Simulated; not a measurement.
# HfBe2: structure types compared

Which of 3 starting structures gives the lowest energy for HfBe2? Each is relaxed alike.

Computed with an electronic-structure code (DFT PBE, scalar-relativistic, plane waves, PAW, unless a step's input says otherwise).

### 1 The structure to begin with

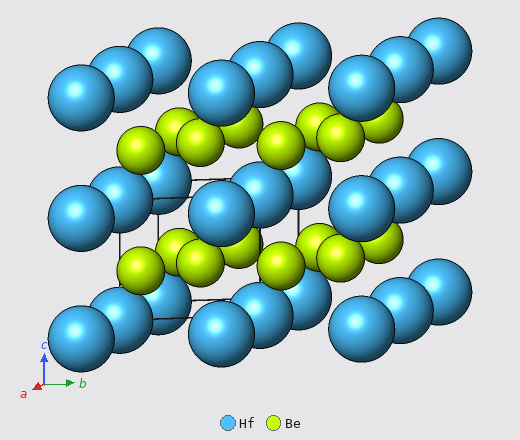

The starting structure, seen slightly off an axis (hafnium blue, beryllium green). 2×2×2 cells are drawn. Atoms on the faces are drawn again on the opposite ones.

Coordinates:

```
CELL_PARAMETERS angstrom
3.77950 0.00000 0.00000
-1.88975 3.27314 0.00000
0.00000 0.00000 3.16996
ATOMIC_POSITIONS crystal
Hf 0.00000 0.00000 0.00000
Be 0.33333 0.66667 0.50000
Be 0.66667 0.33333 0.50000
```

This is candidate A: structure listed in a database for this formula (P6/mmm, No. 191).

### 2 Quick check of gap, pressure and forces (candidate A)

Input file input.yaml:

```yaml
crystal:
  lattice:
    - [3.7795013321, 0.0, 0.0]
    - [-1.8897506661, 3.2731441672, 0.0]
    - [0.0, 0.0, 3.1699582]
  atoms:
    - { symbol: Hf, position: [0.0, 0.0, 0.0] }
    - { symbol: Be, position: [0.33333333, 0.66666667, 0.5] }
    - { symbol: Be, position: [0.66666667, 0.33333333, 0.5] }
basis:
  ecutwfc: 420
kpoints:
  mp_grid: { grid: [6, 6, 6] }
hamiltonian:
  xc: pbe
scf:
  occupations: { method: gaussian, width: 0.1 }
  lower_state_search: "off"
output:
  forces: true
  stress: true
  eigenvalues: true
```

The run is started by

```console
dft run input.yaml --threads 1 --pin off --max-ram 2560MiB --backend cpu --events-out ev --progress --plain --runs-dir out
```

The program printed, cut to the lines that bear on the results:

```text
[...]
SCF converged after 6 iterations
Free energy (F): -15907.419120 eV
[...]
E sigma→0 (E₀):  -15907.416570 eV
Entropy (-TS):   -0.005100 eV (-1.700 meV/atom)
Fermi energy:    13.402688 eV
[...]
--- Forces (eV/Å), atoms counted from 1 ---
  atom   1  Hf    -0.00000000     0.00000000     0.00000000
  atom   2  Be    -0.00000000     0.00000000     0.00000000
  atom   3  Be     0.00000000    -0.00000000     0.00000000
[...]
--- Stress (GPa, compression-positive) ---
        0.855439       0.000000       0.000000
        0.000000       0.855439       0.000000
        0.000000       0.000000      -0.329050
  P = ⅓ Tr σ = 0.4606 GPa (4.606 kbar)
--- Band table (eV; the first three rows and the last of 28) ---
  k-point 0: bands = ["-47.7203", "-16.3892", "-16.3892", "-16.1097", "2.2793", "2.3035", "2.3195", "2.3195", "2.3260", "2.3260", "2.3619", "5.4850", "12.4944", "12.4944", "13.1037", "17.3475", "18.1063", "18.1063", "19.2095"]
[...]
```

It took 0.73 s on 1 thread of Intel Xeon 6975P-C (Granite Rapids), shared host; peak memory 0.36 GiB.

Read-out: pressure 0.5 GPa, largest force 0.00 eV/Å, gap on this mesh none (metal). The gap decides the next run's mesh: 12×12×14 points.

### 3 Full relaxation (candidate A)

input.yaml: that of step 2 with these lines changed.

```diff
@@ -12,3 +12,3 @@
 kpoints:
-  mp_grid: { grid: [6, 6, 6] }
+  mp_grid: { grid: [12, 12, 14] }
 hamiltonian:
@@ -17,3 +17,2 @@
   occupations: { method: gaussian, width: 0.1 }
-  lower_state_search: "off"
 output:
@@ -22 +21,10 @@
   eigenvalues: true
+  write_density: true
+  write_potential: true
+  elf: true
+  volumetric_format: npy
+relax:
+  adjacent_minimum: "off"
+  f_tol: 0.01
+  max_steps: 80
+  cell: { stress_tol: 0.05 }
```

The run is started by

```console
dft run input.yaml --threads 1 --pin off --max-ram 2560MiB --backend cpu --events-out ev --progress --plain --runs-dir out
```

The program printed, cut to the lines that bear on the results:

```text
Warning: RAYON_NUM_THREADS=1 ignored (pool sized by the plan → 1); use --threads N
[...]
Pseudopotentials: kind: paw
Pseudopotential: Hf, paw, valence charge 26, recommended cutoff 420 eV (normal), Hf.paw
Pseudopotential: Be, paw, valence charge 2, recommended cutoff 420 eV (normal), Be.paw
Functional definition: PBE
[...]
Crystal: 3 atoms, lattice volume = 39.215 Å³
[...]
  cell:  # Å, volume = 39.3784 Å³
    - [3.776486134978369, 2.8844482307291083e-11, 0.0]
    - [-1.8882430675141648, 3.2705329299165538, 0.0]
    - [0.0, 0.0, 3.188246313180664]
  atoms:
    - { symbol: Hf, position: [-4.4549027700917946e-36, -2.4516818360436545e-36, 0.0] }
    - { symbol: Be, position: [0.33333333333333337, 0.6666666666666667, 0.4999999999999999] }
    - { symbol: Be, position: [0.6666666666666667, 0.33333333333333337, 0.4999999999999999] }
```

It took 16 s on 1 thread of Intel Xeon 6975P-C (Granite Rapids), shared host; peak memory 0.47 GiB.

The steps of the relaxation:

| step | E - E(step 1) (eV/cell) | largest force component (eV/Å) | pressure (GPa) | volume (Å³) |
| --- | --- | --- | --- | --- |
| 1 | 0.0000 | 0.0000 | 0.53 | 39.22 |
| 2 | 0.0008 | 0.0000 | -0.99 | 39.67 |
| 3 | -0.0007 | 0.0000 | -0.06 | 39.39 |
| 4 | -0.0007 | 0.0000 | -0.03 | 39.38 |
| 5 | -0.0008 | 0.0000 | -0.03 | 39.38 |

Step 1 is the start. Step 5 repeats the geometry before it on a plane-wave basis chosen anew for that cell, so its energy need not be comparable with the rows above. Step 2 was tried and not accepted.

|  | before | after | change |
| --- | --- | --- | --- |
| a (Å) | 3.780 | 3.776 | -0.1 % |
| b (Å) | 3.780 | 3.776 | -0.1 % |
| c (Å) | 3.170 | 3.188 | +0.6 % |
| volume (Å³/atom) | 13.07 | 13.13 | +0.4 % |
| shortest distance (Å) | 2.182 | 2.180 | -0.1 % |
| space group (0.01 Å) | P6/mmm | P6/mmm | same |

Forces and stress were held to the start's 24 operations: a distortion of lower symmetry was not tested.

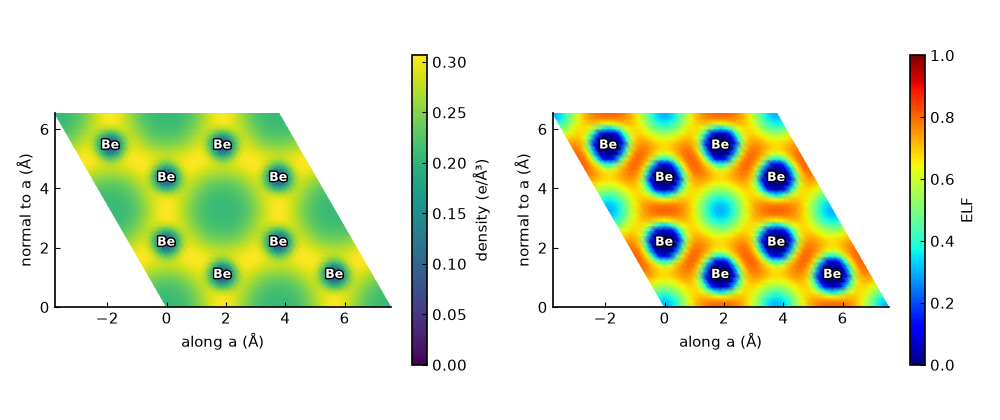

Density (left) and ELF (right) in a lattice plane of the grid's cell (edges 3.78 and 3.78 Å, at 0.500 of the third edge), which holds Be. Only atoms in the plane are labelled. Both are smooth fields of the valence electrons: close to the nuclei they are not physical.

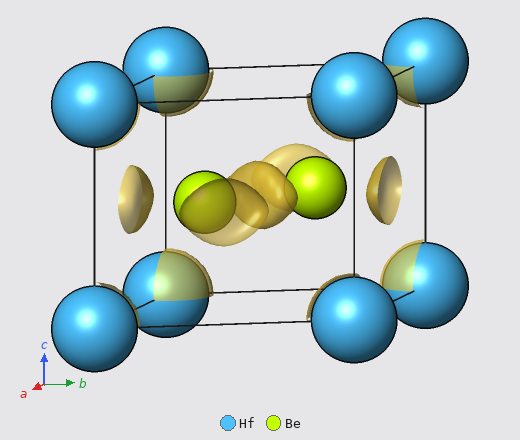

Surface of ELF = 0.75, drawn in one cell.

The highest ELF values outside the cores: 0.81 on the Be–Be line, 1.1 Å from Be.

### 4 Variant: xc lda, preconditioner resta, accuracy low, ecutwfc left out

Input file input.yaml:

```yaml
crystal:
  lattice:
    - [3.7795013321, 0.0, 0.0]
    - [-1.8897506661, 3.2731441672, 0.0]
    - [0.0, 0.0, 3.1699582]
  atoms:
    - { symbol: Hf, position: [0.0, 0.0, 0.0] }
    - { symbol: Be, position: [0.33333333, 0.66666667, 0.5] }
    - { symbol: Be, position: [0.66666667, 0.33333333, 0.5] }
kpoints:
  mp_grid: { grid: [12, 12, 14] }
hamiltonian:
  xc: lda
scf:
  occupations: { method: gaussian, width: 0.1 }
  mixing: { preconditioner: resta }
output:
  forces: true
  eigenvalues: true
  stress: true
relax:
  adjacent_minimum: "off"
  f_tol: 0.01
  max_steps: 80
  cell: { stress_tol: 0.05 }
accuracy: low
```

The run is started by

```console
dft run input.yaml --threads 1 --pin off --max-ram 2560MiB --backend cpu --events-out ev --progress --plain --runs-dir out
```

The program printed, cut to the lines that bear on the results:

```text
Warning: RAYON_NUM_THREADS=1 ignored (pool sized by the plan → 1); use --threads N
[...]
[... 3 set-up lines as earlier in the session ...]
Functional definition: SPW92
[...]
Crystal: 3 atoms, lattice volume = 39.215 Å³
Basis set: ecut = 420 eV, 767 PW (Γ)
[...]
  F+E_penalty+E_count = -15653.76472938 eV   max|allowed force component| = 2.776e-17 eV/Å   (the final SCF, on the basis selected at the relaxed cell)
  cell:  # Å, volume = 37.3556 Å³
    - [3.7178909065315424, 2.8396936969237634e-11, 0.0]
    - [-1.8589454532903635, 3.219787973541272, 0.0]
    - [0.0, 0.0, 3.1205549335966363]
  atoms:
    - { symbol: Hf, position: [-4.96625057612826e-37, -1.7979000131270546e-35, 0.0] }
    - { symbol: Be, position: [0.33333333333333337, 0.6666666666666667, 0.5] }
    - { symbol: Be, position: [0.6666666666666666, 0.33333333333333337, 0.5] }
```

Wall time 18 s (1 thread of Intel Xeon 6975P-C (Granite Rapids), shared host); peak memory 0.44 GiB.

```
    run     ending   energy change  pressure (GPa)  gap (eV)  force (eV/Å)  cycles  time
 step 3  converged               -             0.0      0.00          0.00       -  16 s
variant  converged  not comparable             0.0      0.00          0.00       -  18 s
```

A change of functional puts the total energy on another scale; the final volume goes from 39.38 to 37.36 Å³. The accuracy level changed too.

### 5 Candidate B: YCd2 type (P-3m1, No. 164)

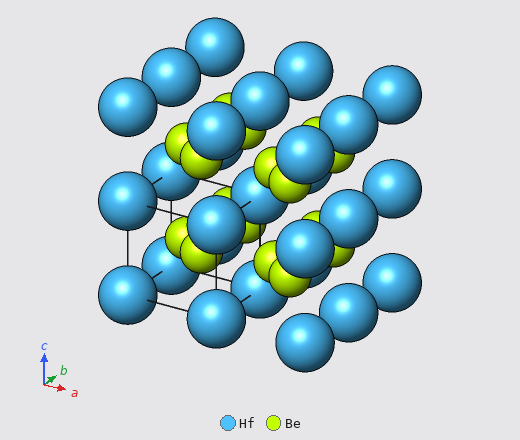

The start of candidate B, seen slightly off an axis (hafnium blue, beryllium green); 2×2×2 cells, with atoms on the faces drawn twice.

```
Hf Be
1.0
     3.96423    0.00000    0.00000
    -1.98212    3.43312    0.00000
     0.00000    0.00000    2.84284
Hf Be
1 2
Direct
  0.00000 0.00000 0.00000
  0.33333 0.66667 0.47830
  0.66667 0.33333 0.52170
```

### 6 Quick check of gap, pressure and forces (candidate B)

Input file input.yaml:

```yaml
crystal:
  lattice:
    - [3.9642307165, 0.0, 0.0]
    - [-1.9821153583, 3.433124507, 0.0]
    - [0.0, 0.0, 2.8428444983]
  atoms:
    - { symbol: Hf, position: [0.0, 0.0, 0.0] }
    - { symbol: Be, position: [0.3333333333, 0.6666666667, 0.4783] }
    - { symbol: Be, position: [0.6666666667, 0.3333333333, 0.5217] }
basis:
  ecutwfc: 420
kpoints:
  mp_grid: { grid: [6, 6, 6] }
hamiltonian:
  xc: pbe
scf:
  occupations: { method: gaussian, width: 0.1 }
  lower_state_search: "off"
output:
  forces: true
  stress: true
  eigenvalues: true
```

The run is started by

```console
dft run input.yaml --threads 1 --pin off --max-ram 2560MiB --backend cpu --events-out ev --progress --plain --runs-dir out
```

The program printed, cut to the lines that bear on the results:

```text
Warning: RAYON_NUM_THREADS=1 ignored (pool sized by the plan → 1); use --threads N
[...]
[... 4 set-up lines as earlier in the session ...]
[...]
Crystal: 3 atoms, lattice volume = 38.690 Å³
[...]
  atom   3  Be    -0.00000000    -0.00000000    -0.38785086
[...]
--- Stress (GPa, compression-positive) ---
       -4.415172       0.000000       0.000000
        0.000000      -4.415172       0.000000
        0.000000       0.000000      18.983074
  P = ⅓ Tr σ = 3.3842 GPa (33.842 kbar)
--- Band table (eV; the first three rows and the last of 34) ---
  k-point 0: bands = ["-47.3279", "-16.0657", "-16.0657", "-15.4065", "2.7032", "2.7203", "2.7203", "2.7234", "2.7524", "2.7524", "2.8089", "5.6728", "12.0224", "12.0224", "12.9651", "18.4817", "18.6201", "18.6201", "19.4044"]
[...]
```

It took 0.84 s on 1 thread of Intel Xeon 6975P-C (Granite Rapids), shared host; peak memory 0.36 GiB.

Read-out: pressure 3.4 GPa, largest force 0.39 eV/Å, gap on this mesh none (metal). By this gap the next run takes a mesh of 12×12×16.

[end of part 1 of 4]
